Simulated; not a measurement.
Single-point calculation of BiPbIO2

BiPbIO2 (I4mm, 5 atoms in the cell), computed with DFT, PBE, dispersion d3bj, plane waves, PAW, no spin polarisation.

The structure derives from a Materials Project entry.

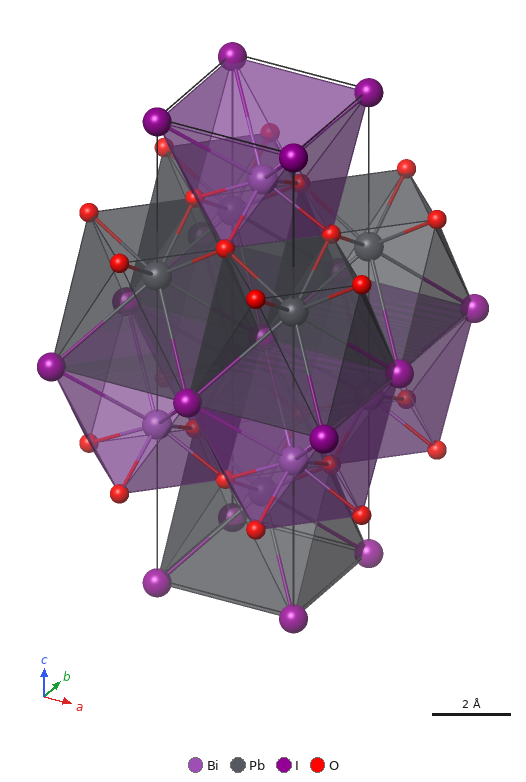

**Figure 1.** The structure as given in the input (polyhedral view of the cell 2 times as large as that of the calculation, set on its symmetry axes, seen at an oblique angle; polyhedra are completed across the faces of the cell).

The input:
```yaml
crystal:
  lattice:
    - [-2.0202176817, 2.0202176817, 6.8076550946]
    - [2.0202176817, -2.0202176817, 6.8076550946]
    - [2.0202176817, 2.0202176817, -6.8076550946]
  atoms:
    - { symbol: Bi, position: [0.3359073699, 0.3359073699, 0.0] }
    - { symbol: Pb, position: [0.6584753327, 0.6584753327, 0.0] }
    - { symbol: I, position: [0.992593021, 0.992593021, 0.0] }
    - { symbol: O, position: [0.7565116383, 0.2565116383, 0.5] }
    - { symbol: O, position: [0.2565116383, 0.7565116383, 0.5] }
basis:
  ecutwfc: 420
kpoints:
  mp_grid: { grid: [4, 4, 4] }
  band_path:
    path:
      - [[0.0, 0.0, 0.0], [0.0, 0.0, 0.5], [0.25, 0.25, 0.25], [0.0, 0.5, 0.0], [0.0, 0.0, 0.0], [0.5, 0.5, -0.5], [0.27201614, 0.72798386, -0.27201614]]
      - [[-0.27201614, 0.27201614, 0.27201614], [0.0, 0.0, 0.0]]
      - [[0.0, 0.0, 0.5], [-0.04403229, 0.04403229, 0.5]]
      - [[0.5, 0.5, -0.04403229], [0.5, 0.5, -0.5]]
    npoints: 14
hamiltonian:
  xc: pbe
  dispersion: d3bj
scf:
  occupations: { method: fixed }
  n_extra_bands: 12
output:
  forces: true
  stress: true
  eigenvalues: true
  populations: true
  dos: { projected: true, de: 0.02, nscf_kmesh: { grid: [6, 6, 6] } }
  bader: true
  write_density: true
  write_potential: true
  elf: true
  volumetric_format: npy
```

Launched with:
```bash
dft run input.yaml --threads 1 --pin off --max-ram 2560MiB --backend cpu --events-out ev --progress --plain --runs-dir out
```

What the program printed:
```
basis.fft_grid_basis auto: the FFT boxes are laid along the combinations [[1, -1, 0], [0, 1, 0], [1, 0, 1]] of the cell's own vectors, 5.714, 7.383 and 4.040 Å long. The dense box has 40×50×30 points. Along the cell's own vectors, as sized, it would have 50×50×50, 2.08 times as many. Of the 8 symmetry operations that the crystal satisfies within crystal.symmetry.tolerance (time reversal apart; of a slab, those that keep its plane) the dense box along the cell's own vectors carries 8, and the one as laid loses 7 of those. basis.fft_grid_basis: typed keeps the cell's own vectors: state it where this run's energies or levels are differenced outside the engine with another run's, or held beside a run that keeps those vectors. Those combinations have planes normal to reciprocal vector 3, as the cell's own vectors have. Each planar average written beside output.write_density, output.write_potential has a row for each plane of the box: 30. The volumetric files lie along those combinations, not along the cell's own vectors: a cube or XSF file states them, and fields.json those of NumPy files.
scf.n_extra_bands = 12 over 29 filled bands (N_el = 58.0): the run solves 41 bands
Engine: dft, aarch64-unknown-linux-gnu
Pseudopotentials: kind: paw
Pseudopotential: Bi, paw, valence charge 15, recommended cutoff 420 eV (normal), Bi.paw
Pseudopotential: Pb, paw, valence charge 14, recommended cutoff 420 eV (normal), Pb.paw
Pseudopotential: I, paw, valence charge 17, recommended cutoff 420 eV (normal), I.paw
Pseudopotential: O, paw, valence charge 6, recommended cutoff 420 eV (normal), O.paw
Functional definition: PBE
  parameter kappa = 0.804
  parameter beta = 0.06672455060314922
  exchange = pbe_x(kappa = kappa, mu = beta*pi^2/3)
  correlation = pbe_c(beta = beta)
Crystal: 5 atoms, lattice volume = 111.136 Å³
Basis set: ecut = 420 eV, 2203 PW (Γ), FFT grids on a1−a2, a2, a1+a3, exchange–correlation on 80×100×60 points (8 copies of the dense FFT grid, shifted against one another)
Bands: 41, of which v1, the nominal top of the filled ones, is band 29 counted from 1 (28 counted from 0)
Symmetry: 8 space group operations
Space group: I4mm (ITA 107), of the structure as read, at distance tolerance 4.8e-5 Å
k-points: 13 of 64 (time reversal used)
Non-local potential: Bi, projectors of the file, l = 0: 2, l = 1: 2, l = 2: 2, l = 3: 2
Non-local potential: Pb, projectors of the file, l = 0: 2, l = 1: 2, l = 2: 2, l = 3: 2
Non-local potential: I, projectors of the file, l = 0: 2, l = 1: 2, l = 2: 2, l = 3: 2
Non-local potential: O, projectors of the file, l = 0: 2, l = 1: 2, l = 2: 1
PAW form: soft (Blöchl's): semilocal exchange-correlation on the pseudo side does not see the compensation charge
PAW one-centre angular grid: Bi, 590 points (default); XC on 64 Gauss nodes
PAW one-centre angular grid: Pb, 590 points (default); XC on 64 Gauss nodes
PAW one-centre angular grid: I, 590 points (default); XC on 64 Gauss nodes
PAW one-centre angular grid: O, 110 points (default); XC on 64 Gauss nodes
Initial density: superposition of atomic densities (neutral atoms: chi_scale 0, normalization atom), corrected by the library's trained network
Initial wavefunctions: pseudopotential atomic-orbital guess
Functional: x = pbe(κ = 0.804, μ = 0.2195149727645171), c = pbe(β = 0.06672455060314922)
SCF iter   1: F=—  HF=-32952.636913 eV  |F-HF|=—  |Δ(HF+E_count)|=         —  Δρ=1.32e-3  dr2=1.67e-3  ethr=1.77e-3  ⟨swp⟩=5.0  Hψ=1984  notcnv=0  defer=126
preconditioner: auto → Resta (q_TF=auto, 2.448 Å⁻¹)  ε∞=2.7  [insulator: Δε(μ)=1.809 eV  Ē_g=18.626 eV  n_scr=32 (ndim 8)  ℏωp=24.4 eV  f_vac=0.007  ε∞_Penn≈2.7]
SCF iter   2: F=—  HF=-32952.636513 eV  |F-HF|=—  |Δ(HF+E_count)|=   3.99e-4  Δρ=7.30e-4  dr2=3.61e-4  ethr=2.88e-6  ⟨swp⟩=2.9  Hψ=1110  notcnv=0  defer=130
SCF iter   3: F=—  HF=-32952.636794 eV  |F-HF|=—  |Δ(HF+E_count)|=   2.80e-4  Δρ=3.64e-4  dr2=1.27e-4  ethr=6.23e-7  ⟨swp⟩=2.2  Hψ=748  notcnv=0  defer=130
SCF iter   4: F=—  HF=-32952.636816 eV  |F-HF|=—  |Δ(HF+E_count)|=   2.20e-5  Δρ=1.37e-4  dr2=2.62e-5  ethr=2.19e-7  ⟨swp⟩=2.0  Hψ=620  notcnv=0  defer=119
SCF iter   5: F=—  HF=-32952.636838 eV  |F-HF|=—  |Δ(HF+E_count)|=   2.22e-5  Δρ=3.90e-5  dr2=1.63e-6  ethr=4.52e-8  ⟨swp⟩=2.7  Hψ=725  notcnv=0  defer=118
SCF iter   6: F=—  HF=-32952.636840 eV  |F-HF|=—  |Δ(HF+E_count)|=   1.72e-6  Δρ=1.17e-5  dr2=1.77e-7  ethr=2.81e-9  ⟨swp⟩=2.0  Hψ=621  notcnv=0  defer=117
SCF iter   7: F=-32952.636840 eV  HF=-32952.636840 eV  |F-HF|=5.18e-9  |Δ(HF+E_count)|=   2.25e-7  Δρ=2.98e-6  dr2=1.56e-8  ethr=1.72e-10  ⟨swp⟩=21.8  Hψ=5434  notcnv=0
SCF 1 converged in 7 iterations: F = -32952.636840 eV  dr2 = 1.56e-8
  greatest PAW one-centre occupation: 0.999 electrons in one spin orbital (limit 2), on the I atom at site 2 (counted from 0), in its partial waves of l = 2
```

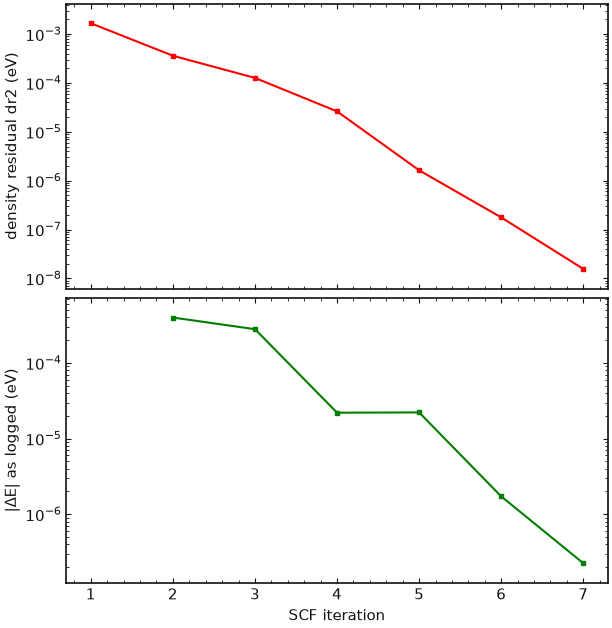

**Figure 2.** Convergence of the self-consistent field: density residual dr2 and size of the energy change against the SCF iteration. The residual falls at every step.

```
NSCF: frozen V_eff on 130 k-points
NSCF: frozen V_eff on 30 k-points
SCF converged after 7 iterations
Free energy (F): -32952.636840 eV
Harris-Foulkes:  -32952.636840 eV  (|F-HF|=5.18e-9)
Internal energy: -32952.636840 eV  (E = F + TS)
E sigma→0 (E₀):  -32952.636840 eV
Fermi energy:    8.459032 eV
--- Per-component energies (eV) ---
  E_band       = -479.843629
  E_kinetic    = 1126.951721
  E_local      = -5067.141246  (includes V_loc(G=0)·N_el)
  E_nonlocal   = 920.275785
  E_hartree    = 2120.765636
  E_xc         = -649.021341
  E_vxc        = -594.982989  (∫ρ·V_xc dr)
  E_paw        = -26199.525625  (= ΣΔE_a)
  E_vpaw       = -1106.484115  (= ΣTr[D̂ρ^β])
  E_aug_tail   = 0.004490  (compensation charges beyond the density's cutoff)
  E_ewald      = -5203.469517
  E_disp       = -1.476743  (pairwise vdW)
  E_smearing   = -0.000000  (= −TS)
  E_closure    = 0.000000  (closes the sum)
  Σ components = -32952.636840   (vs F -32952.636840, Δ=0.00e0)
--- Forces (eV/Å), atoms counted from 1 ---
  atom   1  Bi    -0.00000000     0.00000000     0.00051778
  atom   2  Pb    -0.00000000     0.00000000    -0.00008695
  atom   3  I      0.00000000    -0.00000000    -0.00000271
  atom   4  O      0.00000000     0.00000000    -0.00020156
  atom   5  O      0.00000000    -0.00000000    -0.00020156
  max |Σ_I F_I| component: 2.50e-5 eV/Å
--- Stress (GPa, compression-positive) ---
       -0.001145       0.000000      -0.000000
        0.000000      -0.001145       0.000000
       -0.000000       0.000000       0.001177
  P = ⅓ Tr σ = -0.0004 GPa (-0.004 kbar)
--- Band table (eV; the first three rows and the last of 13) ---
  k-point 0: bands = ["-35.1758", "-35.1711", "-35.1711", "-35.1543", "-35.1540", "-13.8876", "-13.7934", "-13.7736", "-13.7736", "-13.7014", "-9.6040", "-8.1383", "-6.8613", "-6.8613", "-6.8510", "-6.8302", "-6.3071", "-3.3043", "-0.4545", "2.6739", "4.1875", "4.1875", "6.8900", "6.8959", "6.9644", "6.9644", "7.8664", "7.8664", "8.0916", "10.2632", "13.1687", "13.8080", "13.8080", "14.6981", "14.6981", "14.7514", "16.1858", "18.1436", "18.2257", "19.1351", "20.5647"]
  k-point 1: bands = ["-35.1755", "-35.1713", "-35.1713", "-35.1542", "-35.1534", "-13.8533", "-13.8191", "-13.7709", "-13.7579", "-13.7129", "-9.1351", "-8.3670", "-6.8682", "-6.8586", "-6.8275", "-6.7326", "-6.3888", "-2.9075", "-0.9782", "1.7946", "3.7917", "5.2049", "5.5068", "5.8361", "7.2433", "7.3181", "7.4059", "7.8181", "8.2711", "10.9546", "12.3748", "13.0334", "13.8170", "14.5577", "14.8431", "16.6898", "17.7145", "17.7928", "18.3584", "19.8008", "19.8345"]
  k-point 2: bands = ["-35.1752", "-35.1714", "-35.1714", "-35.1545", "-35.1524", "-13.8488", "-13.8488", "-13.7606", "-13.7253", "-13.7080", "-8.6166", "-8.6156", "-6.8955", "-6.8131", "-6.8055", "-6.4890", "-6.4866", "-2.5423", "-1.8982", "1.1735", "4.6046", "5.0033", "5.6034", "5.9333", "6.4839", "6.7271", "7.3016", "7.4918", "7.8509", "10.5625", "12.4045", "12.7666", "12.8817", "14.9480", "15.0135", "15.8067", "18.3898", "18.9119", "19.8338", "20.5911", "21.3761"]
  k-point 12: bands = ["-35.1758", "-35.1711", "-35.1711", "-35.1543", "-35.1540", "-13.8876", "-13.7934", "-13.7736", "-13.7736", "-13.7014", "-9.6000", "-8.1383", "-6.8611", "-6.8611", "-6.8495", "-6.8302", "-6.3071", "-3.4147", "-0.1049", "2.2895", "4.1500", "4.1500", "6.9013", "6.9909", "6.9909", "7.1652", "8.0143", "8.0143", "8.1208", "10.4584", "12.5412", "12.8575", "12.8575", "14.5416", "14.8308", "15.6234", "15.6234", "18.9333", "20.1029", "20.6301", "20.9516"]
--- Löwdin populations: 5 sites ---
  site symbol       q [e]
     0     Bi     13.7271
     1     Pb     13.2366
     2      I     17.2927
     3      O      6.7792
     4      O      6.7792
  spilling = 0.003196 (of n_electrons = 58.000000)
--- Bader charges: 5 sites ---
  site symbol  charge [e]  shift [e]
     0     Bi      1.7233     0.0013
     1     Pb      1.2440     0.0004
     2      I     -0.6037     0.0000
     3      O     -1.1818     0.0009
     4      O     -1.1818     0.0009
  estimated error of the sums over rays = 2.5e-4 e
```

File bader_charges.tsv:
```
# site	symbol	x_ang	y_ang	z_ang	partial_charge_e	electrons	volume_ang3	relative_density_drop	shared_charge_e	partial_wave_shift_e
# quadrature_error_electrons = 2.5e-4
0	Bi	0.0000	0.0000	4.5735	1.72328	81.27672	20.73	-	1.72328	0.00134
1	Pb	0.0000	0.0000	8.9653	1.24398	80.75602	23.27	-	1.24398	0.00045
2	I	0.0000	0.0000	13.5145	-0.60374	53.60374	39.93	-	-0.60374	0.00000
3	O	0.0000	2.0202	3.4925	-1.18176	9.18176	13.60	-	-1.18176	0.00089
4	O	2.0202	0.0000	3.4925	-1.18176	9.18176	13.60	-	-1.18176	0.00089
```

Key numbers:

- outcome: converged
- space group (tolerance 0.01 Å): I4mm (107)
- electrons treated: 58
- free energy: −32952.6368 eV
- Fermi energy: 8.459 eV
- gap on the k-point mesh: 1.80 eV
- gap on the band path: 1.72 eV
- pressure: 0.00 GPa
- largest force (length of the vector): 0.001 eV/Å
- hardware: 1 thread of Arm Neoverse V1, 24 GiB of memory available, shared host
- wall time: 1.8 min
- peak memory: 0.57 GiB

These settings are looser than, or depart from, a standard set-up, so the numbers are not reference values for this system. Spin–orbit coupling is left out, which matters for Bi and Pb.
